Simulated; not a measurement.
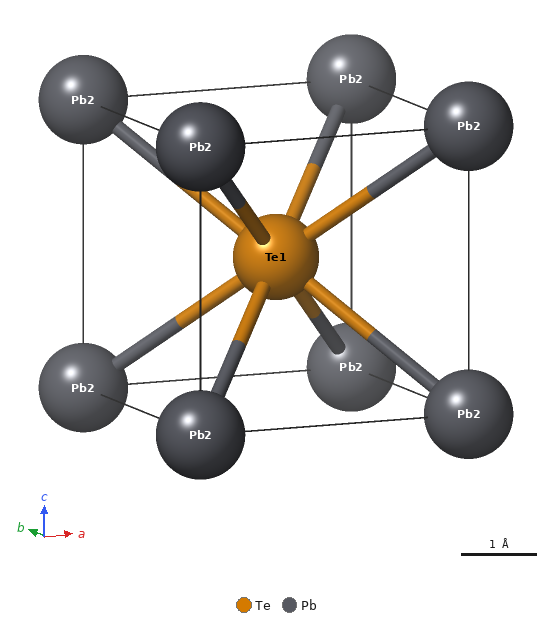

**Figure 1.** The input geometry (ball-and-stick view of the cell of the calculation, seen slightly off an axis; atoms are numbered from 1 in the order of the input). Near neighbours in the crystal (not all of them lie inside the picture): Te has 8 Pb at 3.40 Å; Pb has 8 Te at 3.40 Å.

## PbTe: single-point calculation

- system: PbTe (Pm-3m, 2 atoms in the cell)
- method: DFT, PBE, plane waves, PAW, no spin polarisation

The structure derives from a Materials Project entry. Figures and captions count atoms from 1; the log counts them from 0 in places.

### Input file
```yaml
crystal:
  lattice:
    - [3.9212797642, 0.0, 0.0]
    - [0.0, 3.9212797642, 0.0]
    - [0.0, 0.0, 3.9212797642]
  atoms:
    - { symbol: Te, position: [0.5, 0.5, 0.5] }
    - { symbol: Pb, position: [0.0, 0.0, 0.0] }
kpoints:
  mp_grid: { grid: [10, 10, 10] }
scf:
  occupations: { method: fermi_dirac, width: 0.08 }
  n_extra_bands: 4
  initial_density: { chi_scale: 0.3 }
hamiltonian:
  xc: pbe
  pseudopotentials: { kind: paw }
output:
  forces: true
  stress: true
  eigenvalues: true
  efg: { contact_densities: true }
```

Run on 1 thread of Arm Neoverse V2, 24 GiB of memory available, shared host.

Run as:
```bash
dft run input.yaml --threads 1 --pin off --max-ram 2048MiB --backend cpu --events-out ev --progress --plain --runs-dir out
```

### What the program printed
```
scf.n_extra_bands = 4 over 15 filled bands (N_el = 30.0): the run solves 19 bands
Te, Pb: output.efg is read without spin–orbit coupling, which moves field gradients at and beside such atoms by some per cent and up to a factor of two; PAW files take it under magnetization.noncollinear and magnetization.spin_orbit
Engine: dft, aarch64-unknown-linux-gnu
Pseudopotentials: kind: paw
Pseudopotential: Te, paw, valence charge 16, recommended cutoff 420 eV (normal), Te.paw
Pseudopotential: Pb, paw, valence charge 14, recommended cutoff 420 eV (normal), Pb.paw
Functional definition: PBE
  parameter kappa = 0.804
  parameter beta = 0.06672455060314922
  exchange = pbe_x(kappa = kappa, mu = beta*pi^2/3)
  correlation = pbe_c(beta = beta)
Crystal: 2 atoms, lattice volume = 60.295 Å³
Basis set: ecut = 420 eV, 1189 PW (Γ), exchange–correlation on 54×54×54 points (8 copies of the dense FFT grid, shifted against one another)
Bands: 19, of which v1, the nominal top of the filled ones, is band 15 counted from 1 (14 counted from 0)
Symmetry: 48 space group operations
Space group: Pm-3m (ITA 221), of the structure as read, at distance tolerance 3.9e-5 Å
k-points: 56 of 1000
Non-local potential: Te, projectors of the file, l = 0: 2, l = 1: 2, l = 2: 2, l = 3: 2
Non-local potential: Pb, projectors of the file, l = 0: 2, l = 1: 2, l = 2: 2, l = 3: 2
PAW form: soft (Blöchl's): semilocal exchange-correlation on the pseudo side does not see the compensation charge
PAW one-centre angular grid: Te, 590 points (default); XC on 64 Gauss nodes
PAW one-centre angular grid: Pb, 590 points (default); XC on 64 Gauss nodes
Initial density: superposition of atomic densities (chi_scale 0.3, normalization cell, long waves kept (reshape's long-wave potential 0.00 eV rms))
Initial wavefunctions: pseudopotential atomic-orbital guess
Functional: x = pbe(κ = 0.804, μ = 0.2195149727645171), c = pbe(β = 0.06672455060314922)
SCF iter   1: F=—  HF=-18888.382643 eV  |F-HF|=—  |Δ(HF+E_count)|=         —  Δρ=5.09e-2  dr2=4.92e0  ethr=3.10e-3  ⟨swp⟩=6.6  Hψ=5709  notcnv=0
preconditioner: auto → Resta (q_TF=auto, 2.429 Å⁻¹)  ε∞=3.4  [insulator: Δε(μ)=0.223 eV  Ē_g=13.889 eV  σ=0.080 eV  W_gap=0.57  n_scr=18 (ndim 8)  ℏωp=21.4 eV  f_vac=0.000  D(μ)=0.14/eV (n_scr^D=0)  ε∞_Penn≈3.4]
SCF iter   2: F=—  HF=-18886.872779 eV  |F-HF|=—  |Δ(HF+E_count)|=    1.51e0  Δρ=1.57e-2  dr2=4.91e-1  ethr=3.10e-3  ⟨swp⟩=4.0  Hψ=2819  notcnv=0
preconditioner: auto → Kerker (q_TF=auto, 2.429 Å⁻¹)  [metal: Δε(μ)=0.055 eV  Ē_g=14.506 eV  σ=0.080 eV  W_gap=0.17  n_scr=18 (ndim 8)  ℏωp=21.4 eV  f_vac=0.000  D(μ)=1.11/eV (n_scr^D=6)]
SCF iter   3: F=—  HF=-18886.718402 eV  |F-HF|=—  |Δ(HF+E_count)|=   1.54e-1  Δρ=5.80e-3  dr2=1.76e-2  ethr=1.64e-3  ⟨swp⟩=3.0  Hψ=1920  notcnv=0
SCF iter   4: F=—  HF=-18886.718207 eV  |F-HF|=—  |Δ(HF+E_count)|=   1.95e-4  Δρ=2.21e-3  dr2=3.45e-3  ethr=5.88e-5  ⟨swp⟩=2.4  Hψ=1625  notcnv=0
SCF iter   5: F=—  HF=-18886.717957 eV  |F-HF|=—  |Δ(HF+E_count)|=   2.51e-4  Δρ=3.69e-4  dr2=1.05e-4  ethr=1.15e-5  ⟨swp⟩=2.2  Hψ=1614  notcnv=0
SCF iter   6: F=—  HF=-18886.717974 eV  |F-HF|=—  |Δ(HF+E_count)|=   1.75e-5  Δρ=8.34e-5  dr2=5.47e-6  ethr=3.51e-7  ⟨swp⟩=2.0  Hψ=1356  notcnv=0
SCF iter   7: F=—  HF=-18886.718003 eV  |F-HF|=—  |Δ(HF+E_count)|=   2.92e-5  Δρ=2.34e-5  dr2=3.43e-7  ethr=1.82e-8  ⟨swp⟩=2.0  Hψ=1634  notcnv=0
SCF iter   8: F=-18886.718004 eV  HF=-18886.718004 eV  |F-HF|=1.06e-8  |Δ(HF+E_count)|=   1.08e-7  Δρ=6.43e-6  dr2=3.34e-8  ethr=3.33e-10  ⟨swp⟩=7.1  Hψ=5620  notcnv=0
SCF 1 converged in 8 iterations: F = -18886.718004 eV  dr2 = 3.34e-8
  greatest PAW one-centre occupation: 0.998 electrons in one spin orbital (limit 2), on the Te atom at site 0 (counted from 0), in its partial waves of l = 2
SCF converged after 8 iterations
Free energy (F): -18886.718004 eV
Harris-Foulkes:  -18886.718004 eV  (|F-HF|=1.06e-8)
Internal energy: -18886.692176 eV  (E = F + TS)
E sigma→0 (E₀):  -18886.705090 eV
Entropy (-TS):   -0.025827 eV (-12.914 meV/atom)
Fermi energy:    10.459127 eV
--- Per-component energies (eV) ---
  E_band       = -269.981664
  E_kinetic    = 468.566777
  E_local      = -2108.100514  (includes V_loc(G=0)·N_el)
  E_nonlocal   = 39.600473
  E_hartree    = 1139.633211
  E_xc         = -345.699102
  E_vxc        = -237.324475  (∫ρ·V_xc dr)
  E_paw        = -15066.336539  (= ΣΔE_a)
  E_vpaw       = -711.990741  (= ΣTr[D̂ρ^β])
  E_aug_tail   = -0.000130  (compensation charges beyond the density's cutoff)
  E_ewald      = -3014.356353
  E_smearing   = -0.025827  (= −TS)
  E_closure    = 0.000000  (closes the sum)
  Σ components = -18886.718004   (vs F -18886.718004, Δ=0.00e0)
--- Forces (eV/Å), atoms counted from 1 ---
  atom   1  Te     0.00000000    -0.00000000    -0.00000000
  atom   2  Pb     0.00000000    -0.00000000    -0.00000000
  max |Σ_I F_I| component: 1.35e-29 eV/Å
--- Stress (GPa, compression-positive) ---
        2.520811       0.000000       0.000000
        0.000000       2.520811      -0.000000
        0.000000       0.000000       2.520811
  P = ⅓ Tr σ = 2.5208 GPa (25.208 kbar)
--- PAW observables at the nuclei: V_zz in 10²¹ V/m², potentials from the cell's mean, atoms counted from 1 ---
  atom   1  Te V_zz =    +0.000000   η = 0.0000   by run symmetry: forbidden
            electrostatic potential = -8651.234867 V   contact ρ = 1468752.209372 e/Å³
  atom   2  Pb V_zz =    -0.000000   η = 0.0000   by run symmetry: forbidden
            electrostatic potential = -17480.384208 V   contact ρ = 16532632.752677 e/Å³
--- Band table (eV; the first three rows and the last of 56) ---
  k-point 0: bands = ["-25.9066", "-25.9066", "-25.9038", "-25.9038", "-25.9038", "-6.5822", "-6.5822", "-6.4820", "-6.4820", "-6.4820", "-2.0422", "3.9649", "8.8244", "8.8244", "8.8244", "14.4720", "14.4720", "16.1962", "16.1962"]
  k-point 1: bands = ["-25.9066", "-25.9061", "-25.9039", "-25.9039", "-25.9038", "-6.5817", "-6.5740", "-6.4852", "-6.4852", "-6.4818", "-1.9559", "3.7604", "8.7567", "8.9210", "8.9210", "14.5448", "14.8192", "15.7546", "15.8994"]
  k-point 2: bands = ["-25.9066", "-25.9048", "-25.9042", "-25.9042", "-25.9038", "-6.5806", "-6.5527", "-6.4934", "-6.4934", "-6.4813", "-1.7022", "3.1939", "8.7342", "9.2016", "9.2016", "14.0337", "14.7605", "15.1339", "15.1339"]
  k-point 55: bands = ["-25.9062", "-25.9062", "-25.9062", "-25.8987", "-25.8987", "-6.5517", "-6.5517", "-6.5517", "-6.4418", "-6.4418", "0.7205", "3.4928", "7.8490", "7.8490", "7.8490", "9.3319", "9.3319", "9.3319", "24.7045"]
```

### Results in brief

| quantity | value |
| --- | --- |
| outcome | converged |
| space group (tolerance 0.01 Å) | Pm-3m (221) |
| electrons treated | 30 |
| free energy | −18886.7180 eV |
| Fermi energy | 10.459 eV |
| pressure | 2.52 GPa |
| largest force (length of the vector) | under 0.001 eV/Å |
| wall time | 6 s |
| peak memory | 0.41 GiB |

### Remarks

Settings chosen away from the usual ones: scf.n_extra_bands = 4, scf.initial_density.chi_scale = 0.3. Warnings of the run: the field gradients leave out spin–orbit coupling. Spin–orbit coupling is left out, which matters for Pb.
